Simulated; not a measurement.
# AsHF₂ (singlet): one geometry, many settings at a displaced geometry (v1)

What do other methods and options give for AsHF₂ (singlet) at this geometry, and how long do they take?

Computed with an electronic-structure code, Gaussian basis. Level: the settings change from run to run.

19 further runs of the same task are left out: 6 for a known fault of the program, 4 that didn't finish, 9 set aside as unsound or not needed.

## (1) The geometry

The geometry is a PBE0/def2-TZVP stationary point (not a proven minimum) with its atoms shifted at random (size 0.040 Å). No spin-orbit coupling is included. The filled d shell of As may be among the frozen orbitals whatever the setting's name suggests; the logs give the count.

4 atoms, charge 0, spin multiplicity 1.

Atoms are counted from 1 here; the program's logs count them from 0.

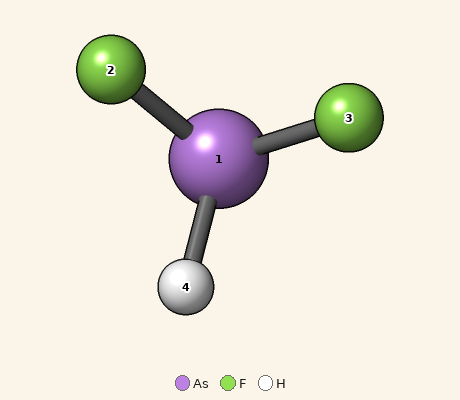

The geometry (arsenic purple, fluorine green, hydrogen white); atoms are numbered from 1 in the order of the file.

## (2) CCSD on UHF/6-31G

The input, in.yaml:

```yaml
crystal:
  periodic: [false, false, false]
  atoms:
    - {symbol: As, position_ang: [0.030257, -0.384048, 0.011038]}
    - {symbol: F, position_ang: [-0.042666, 0.745001, -1.298323]}
    - {symbol: F, position_ang: [0.005297, 0.804312, 1.255479]}
    - {symbol: H, position_ang: [-1.544730, -0.655780, -0.012926]}
basis:
  gaussian: {orbitals: 6-31G}
magnetization: {spin_polarized: true, initial_magnetization: 0}
correlation: {method: ccsd, electrons: outside_noble_gas}
scf: {lower_state_search: off}
output: {forces: true}
```

Run with:

```
$ dft run in.yaml --threads 1 --pin off --events-out ev --progress --plain --max-ram 2393MiB
```

Log (excerpt; [...] marks lines left out):

```text
Functional definition: HF
  name "HF"
  cite "Fock, Z. Phys. 61, 126 (1930) doi:10.1007/BF01340294"
  parent pbe
[...]
446 factors; integrals over basis functions are off by at most 3.2e-4 eV
[...]
mean field -66212.68128055 eV, -2433.2711564930 hartree, gradient 1.7e-6 eV, S^2 0.000000; 0 other end points of the search recorded, 0 dependent functions left out
16 core orbitals not correlated: weight in the atoms' cores, before any rotation towards them, 0.995 or more for the frozen orbitals, at most 0.004 for the correlated occupied ones
reference -66212.68128055 eV, -2433.2711564930 hartree; 10, 10 occupied and 23, 23 virtual orbitals, 446 factors
second order -8.46439064 eV of doubles, -0.00000000 eV of singles
cycle   1  -8.31285250 eV  change    1.5e-1 eV  update   9.3e-2
[...]
cycle  12  -8.68683392 eV  change   -3.2e-7 eV  update   5.7e-7
[...]
Total energy: -66221.36811447 eV, -2433.5903917515 hartree
Atom 0 at     0.030257    -0.384048     0.011038 Å, force    -0.458387    -2.737824    -0.289258 eV/Å
Atom 1 at    -0.042666     0.745001    -1.298323 Å, force     0.037256     1.227453    -1.569147 eV/Å
Atom 2 at     0.005297     0.804312     1.255479 Å, force    -0.062177     1.487177     1.725648 eV/Å
Atom 3 at    -1.544730    -0.655780    -0.012926 Å, force     0.483308     0.023194     0.132757 eV/Å
Dipole moment:    -0.019613    -0.660363     0.030047 e Å
Checks for a lower state left out: starts, cluster_reference, orbital_swaps, neighbouring_geometries, increment
```

It took 11 s on 1 thread of Intel Xeon at 2.50GHz, shared host.

From the report: ⟨S²⟩ of the determinant 0.000 (pure singlet: 0.00); correlation -8.6868 eV; T1 0.014; largest double amplitude 0.06.

## (3) CCSD on UHF/6-31G

in.yaml, as its differences from that of step 2:

```diff
@@ -8,6 +8,5 @@
 basis:
-  gaussian: {orbitals: 6-31G}
+  gaussian: {orbitals: 6-31G, point_charges: [{charge: -0.50, position_ang: [2.843, -0.540, -0.342]}]}
 magnetization: {spin_polarized: true, initial_magnetization: 0}
-correlation: {method: ccsd, electrons: outside_noble_gas}
-scf: {lower_state_search: off}
+correlation: {method: ccsd, electrons: outside_noble_gas, diis_vectors: 2}
 output: {forces: true}
```

Same command.

Log (excerpt; [...] marks lines left out):

```text
Functional definition: HF
  name "HF"
  cite "Fock, Z. Phys. 61, 126 (1930) doi:10.1007/BF01340294"
  parent pbe
[...]
446 factors; integrals over basis functions are off by at most 3.2e-4 eV
[...]
mean field -66212.98957869 eV, -2433.2824862407 hartree, gradient 1.7e-6 eV, S^2 0.000000; 0 other end points of the search recorded, 0 dependent functions left out
16 core orbitals not correlated: weight in the atoms' cores, before any rotation towards them, 0.995 or more for the frozen orbitals, at most 0.004 for the correlated occupied ones
reference -66212.98957869 eV, -2433.2824862407 hartree; 10, 10 occupied and 23, 23 virtual orbitals, 446 factors
second order -8.43931513 eV of doubles, -0.00000000 eV of singles
cycle   1  -8.30031303 eV  change    1.4e-1 eV  update   9.1e-2
[...]
cycle  14  -8.66807662 eV  change   -1.7e-6 eV  update   1.1e-6
[...]
Total energy: -66221.65765532 eV, -2433.6010321812 hartree
Atom 0 at     0.030257    -0.384048     0.011038 Å, force     0.534437    -3.129504    -0.380543 eV/Å
Atom 1 at    -0.042666     0.745001    -1.298323 Å, force    -0.124716     1.292345    -1.550161 eV/Å
Atom 2 at     0.005297     0.804312     1.255479 Å, force    -0.213340     1.623395     1.770957 eV/Å
Atom 3 at    -1.544730    -0.655780    -0.012926 Å, force     0.096771     0.191766     0.118325 eV/Å
Dipole moment:     0.166184    -0.657258     0.011512 e Å
```

Run time: 13 s. Hardware: 1 thread of Intel Xeon at 2.50GHz, shared host.

From the report: ⟨S²⟩ of the determinant 0.000 (pure singlet: 0.00); correlation -8.6681 eV; T1 0.014; largest double amplitude 0.06.

## (4) BCCD on RHF/cc-pVDZ

The input, in.yaml:

```yaml
crystal:
  periodic: [false, false, false]
  atoms:
    - {symbol: As, position_ang: [0.030257, -0.384048, 0.011038]}
    - {symbol: F, position_ang: [-0.042666, 0.745001, -1.298323]}
    - {symbol: F, position_ang: [0.005297, 0.804312, 1.255479]}
    - {symbol: H, position_ang: [-1.544730, -0.655780, -0.012926]}
basis:
  gaussian: {orbitals: cc-pVDZ}
magnetization: {spin_polarized: false}
correlation: {method: bccd, electrons: valence}
```

The command is unchanged.

Log (excerpt; [...] marks lines left out):

```text
Functional definition: HF
  name "HF"
  cite "Fock, Z. Phys. 61, 126 (1930) doi:10.1007/BF01340294"
  parent pbe
[...]
631 factors; integrals over basis functions are off by at most 1.1e-3 eV
[...]
mean field -66223.04608559 eV, -2433.6520560527 hartree, gradient 1.4e-6 eV, S^2 0.000000; 0 other end points of the search recorded, 0 dependent functions left out
11 core orbitals not correlated: weight in the atoms' cores, before any rotation towards them, 1.000 or more for the frozen orbitals, at most 0.000 for the correlated occupied ones
reference -66223.04608559 eV, -2433.6520560527 hartree; 15, 15 occupied and 34, 34 virtual orbitals, 631 factors
second order -13.60197395 eV of doubles, -0.00000000 eV of singles
cycle   1  -13.59163590 eV  change    1.0e-2 eV  update   9.6e-2
[...]
cycle  10  -14.00278832 eV  change   -7.3e-6 eV  update   6.8e-6
Total energy: -66237.04887391 eV, -2434.1666490321 hartree
```

Run time: 8.5 s. Hardware: 1 thread of Intel Xeon at 2.50GHz, shared host.

From the report: correlation -14.0028 eV; largest double amplitude 0.07.

## (5) CCSD(T) on RHF/cc-pVDZ

in.yaml, as its differences from that of step 4:

```diff
@@ -8,4 +8,6 @@
 basis:
-  gaussian: {orbitals: cc-pVDZ}
+  gaussian: {orbitals: cc-pVDZ, fitting: {mean_field: def2-universal-jkfit}}
 magnetization: {spin_polarized: false}
-correlation: {method: bccd, electrons: valence}
+correlation: {method: ccsd_t, electrons: all}
+accuracy: high
+output: {forces: true}
```

The command is unchanged.

Log (excerpt; [...] marks lines left out):

```text
Functional definition: HF
  name "HF"
  cite "Fock, Z. Phys. 61, 126 (1930) doi:10.1007/BF01340294"
  parent pbe
[...]
438 factors; integrals over basis functions are off by at most 4.3e-1 eV
[...]
mean field -66223.04337318 eV, -2433.6519563734 hartree, gradient 2.1e-8 eV, S^2 0.000000; 0 other end points of the search recorded, 0 dependent functions left out
reference -66223.04337318 eV, -2433.6519563734 hartree; 26, 26 occupied and 34, 34 virtual orbitals, 438 factors
second order -14.00996798 eV of doubles, -0.00000000 eV of singles
cycle   1  -13.96481177 eV  change    4.5e-2 eV  update   9.6e-2
[...]
cycle  21  -14.41053838 eV  change  -7.3e-10 eV  update   1.6e-9
perturbative correction -0.29670098 eV, -0.0109035598 hartree
[...]
Total energy: -66237.75061254 eV, -2434.1924374507 hartree
Atom 0 at     0.030257    -0.384048     0.011038 Å, force    -0.871120    -1.310572    -0.314711 eV/Å
Atom 1 at    -0.042666     0.745001    -1.298323 Å, force     0.053384     0.484131    -0.759130 eV/Å
Atom 2 at     0.005297     0.804312     1.255479 Å, force    -0.083329     0.679561     0.929492 eV/Å
Atom 3 at    -1.544730    -0.655780    -0.012926 Å, force     0.901065     0.146880     0.144349 eV/Å
Dipole moment:     0.000397    -0.502382     0.026211 e Å
```

It took 1.9 min on 1 thread of Intel Xeon at 2.50GHz, shared host; peak memory 0.66 GiB.

From the report: correlation -14.7072 eV; T1 0.009; largest double amplitude 0.07.

## (6) The runs in one table

```tsv
level	correlated	functions	energy (eV)	time
CCSD on UHF/6-31G	outside noble gas	49	-66221.3681	11 s
CCSD on UHF/6-31G (beside a point charge)	outside noble gas	49	-66221.6577	13 s
BCCD on RHF/cc-pVDZ	valence	60	-66237.0489	8.5 s
CCSD(T) on RHF/cc-pVDZ	all	60	-66237.7506	1.9 min
```

## (7) What came out

```
quantity                            value
    runs                                4
quickest       BCCD on RHF/cc-pVDZ, 8.5 s
 slowest  CCSD(T) on RHF/cc-pVDZ, 1.9 min
```

**Reading.** Total energies in different bases, with other cores or another treatment of relativity can't be set against each other. CCSD(T) on RHF/cc-pVDZ took 13 times as long as BCCD on RHF/cc-pVDZ; the jobs differ in more than the method.
